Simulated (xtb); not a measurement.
# C3H6S (propylene sulfide): GFN2-xTB

Aim: a geometry optimisation of C3H6S (propylene sulfide). 

Program for the calculation: xtb 6.7.1 later snapshot.

1 further run of the same task is left out (set aside as unsound or not needed).

**The experiment to reproduce.**

NIST CCCBDB quotes, for the gas: dipole moment 1.95 D.

How close the calculation comes is told below.

**1. The structure to begin with**

C3H6S has 10 atoms, charge 0, and is taken as a singlet. SMILES: `CC1CS1`. The coordinates come from a PBE0-D4/def2-TZVP relaxation. The run starts from this shape.

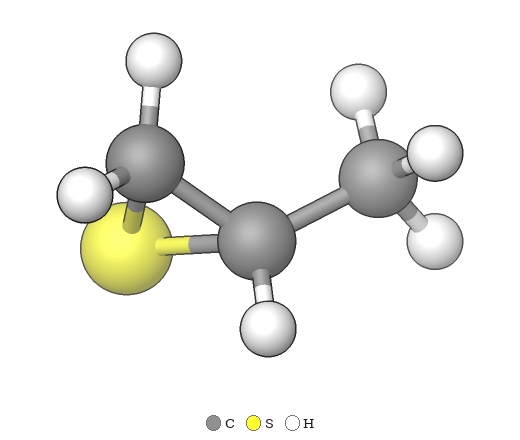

Viewed from a chosen angle; carbon grey, sulfur yellow, hydrogen white.

**2. A structure relaxation at GFN2-xTB**

geom.xyz

```xyz
10

C     -0.77186000     0.97547000     0.15719000
C      0.08471000    -0.04041000    -0.53773000
C      0.90784000    -0.98426000     0.24690000
S     -0.48552000    -1.75924000    -0.59755000
H     -1.60571000     1.28679000    -0.47465000
H     -1.18103000     0.56428000     1.08190000
H     -0.18147000     1.86483000     0.40089000
H      0.51808000     0.28693000    -1.47885000
H      0.82574000    -0.93904000     1.32811000
H      1.88922000    -1.25536000    -0.12622000
```

On the command line:

```sh
$ xtb geom.xyz --opt vtight --gfn2 | tee out.txt
```

Standard output:

```text
* xtb version 6.7.1
[...]
          :  # basis functions                  28          :
[...]
          :  # electrons                        24          :
[...]
          :  Hamiltonian                  GFN2-xTB          :
[...]
          :  net charge                          0          :
          :  unpaired electrons                  0          :
[...]
   *** convergence criteria satisfied after 11 iterations ***
[...]
   *** GEOMETRY OPTIMIZATION CONVERGED AFTER 8 ITERATIONS ***
[...]
   *** convergence criteria satisfied after 3 iterations ***
[...]
         ::                     SUMMARY                     ::
         :::::::::::::::::::::::::::::::::::::::::::::::::::::
         :: total energy             -12.705018141022 Eh    ::
         :: gradient norm              0.000039787979 Eh/a0 ::
         :: HOMO-LUMO gap              3.706586484838 eV    ::
         ::.................................................::
         :: SCC energy               -12.859770568975 Eh    ::
         :: -> isotropic ES            0.004998000440 Eh    ::
         :: -> anisotropic ES          0.001222908419 Eh    ::
         :: -> anisotropic XC          0.010624653151 Eh    ::
         :: -> dispersion             -0.005136561275 Eh    ::
         :: repulsion energy           0.154752427952 Eh    ::
         :: add. restraining           0.000000000000 Eh    ::
         :: total charge               0.000000000000 e     ::
         :::::::::::::::::::::::::::::::::::::::::::::::::::::
[...]
        12        2.0000           -0.3597287              -9.7887 (HOMO)
        13                         -0.2235142              -6.0821 (LUMO)
[...]
     #   Z          covCN         q      C6AA      α(0)
     1   6          3.767    -0.107    22.593     6.774
     2   6          3.850     0.043    19.827     6.333
     3   6          3.800    -0.009    20.740     6.484
     4  16          1.955    -0.227   150.770    20.666
     5   1          0.925     0.054     2.274     2.358
     6   1          0.925     0.057     2.229     2.335
     7   1          0.925     0.048     2.342     2.393
     8   1          0.925     0.042     2.417     2.431
     9   1          0.925     0.052     2.301     2.372
    10   1          0.925     0.048     2.347     2.396
[...]
     #   Z sym  total        # sym  WBO       # sym  WBO       # sym  WBO
 ---------------------------------------------------------------------------
     1   6      3.994 --     2      1.028     6      0.984     5      0.981
                             7      0.973
     2   6      3.953 --     1      1.028     3      1.020     8      0.970
                             4      0.931
     3   6      3.952 --     2      1.020    10      0.978     9      0.977
                             4      0.957
     4  16      1.957 --     3      0.957     2      0.931
     5   1      0.997 --     1      0.981
     6   1      0.997 --     1      0.984
     7   1      0.998 --     1      0.973
     8   1      0.998 --     2      0.970
     9   1      0.997 --     3      0.977
    10   1      0.998 --     3      0.978
[...]
molecular dipole:
                 x           y           z       tot (Debye)
 q only:        0.342       0.744       0.273
   full:        0.572       0.957       0.340       2.963
molecular quadrupole (traceless):
[...]
          | TOTAL ENERGY              -12.705018141022 Eh   |
          | GRADIENT NORM               0.000039787979 Eh/α |
          | HOMO-LUMO GAP               3.706586484838 eV   |
           -------------------------------------------------
[...]
```

Standard error:

```text
normal termination of xtb
```

It also wrote xtbopt.xyz:

```text
10
 energy: -12.705018141022 gnorm: 0.000039787979 xtb: 6.7.1
C           -0.77595613464591        0.97859219935325        0.15777362689909
C            0.09081082711350       -0.03307451425441       -0.53781347883715
C            0.91555596551030       -0.97877291585671        0.24996659835326
S           -0.48498944868192       -1.74913319251561       -0.58137212014068
H           -1.59549727101114        1.28727668183517       -0.48769842428798
H           -1.19232526558080        0.55938371779339        1.07095936770050
H           -0.18384302948675        1.85776226232753        0.41066402554457
H            0.49840519690376        0.29763503946269       -1.48811005923228
H            0.84003306382340       -0.94837063124334        1.32897483567765
H            1.88780609605557       -1.27130864690195       -0.12335437167697
```

Wall time 0.055 s (1 thread of Arm Neoverse V1, shared host).

Steps, from the record of the run:

```tsv
step	energy from the first frame kept (eV)
0	0.0000
1	-0.0053
2	-0.0057
3	-0.0058
4	-0.0058
5	-0.0058
6	-0.0058
7	-0.0058
```

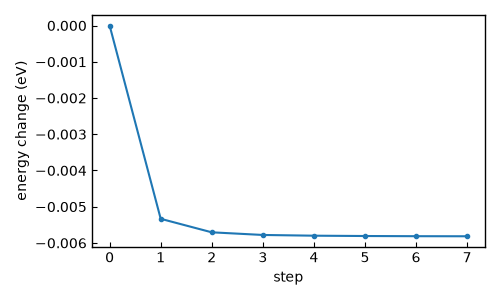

Energy along the run.

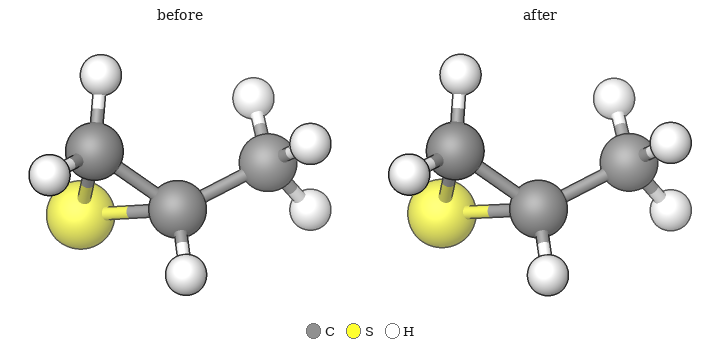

Before and after, at one scale.

After the run. Bond lengths: C1–C2 1.503 Å, C2–C3 1.482 Å, C2–S4 1.811 Å, C3–S4 1.802 Å, C1–H5 1.088 Å, C1–H6 1.088 Å, C1–H7 1.090 Å, C2–H8 1.086 Å, C3–H9 1.082 Å, C3–H10 1.082 Å. Some angles: C1–C2–C3 120.3°, C1–C2–S4 117.8°, C3–C2–S4 65.5°, C2–C3–S4 66.1°, C2–S4–C3 48.4°, C1–C2–H8 114.6°, C3–C2–H8 116.8°, S4–C2–H8 112.8°, C2–C1–H5 110.5°, C2–C1–H6 110.5°.

**3. Results**

At GFN2-xTB:

```
                      quantity          value
       total energy at the end   -12.70502 Eh
                 dipole moment         2.96 D
                   HOMO energy       -9.79 eV
                   LUMO energy       -6.08 eV
                 HOMO–LUMO gap        3.71 eV
             dispersion energy  -13.49 kJ/mol
mean polarisability (D4 model)     54.5 bohr³
```

In words: At the final geometry: Bond lengths: C1–C2 1.503 Å, C2–C3 1.482 Å, C2–S4 1.811 Å, C3–S4 1.802 Å, C1–H5 1.088 Å, C1–H6 1.088 Å, C1–H7 1.090 Å, C2–H8 1.086 Å, C3–H9 1.082 Å, C3–H10 1.082 Å. Some angles: C1–C2–C3 120.3°, C1–C2–S4 117.8°, C3–C2–S4 65.5°, C2–C3–S4 66.1°, C2–S4–C3 48.4°, C1–C2–H8 114.6°, C3–C2–H8 116.8°, S4–C2–H8 112.8°, C2–C1–H5 110.5°, C2–C1–H6 110.5°. The optimisation took 8 steps and changed the energy by -0.006 eV. The measured dipole moment is 1.95 D (NIST CCCBDB); the computed value is 1.01 D (52 %) too high.
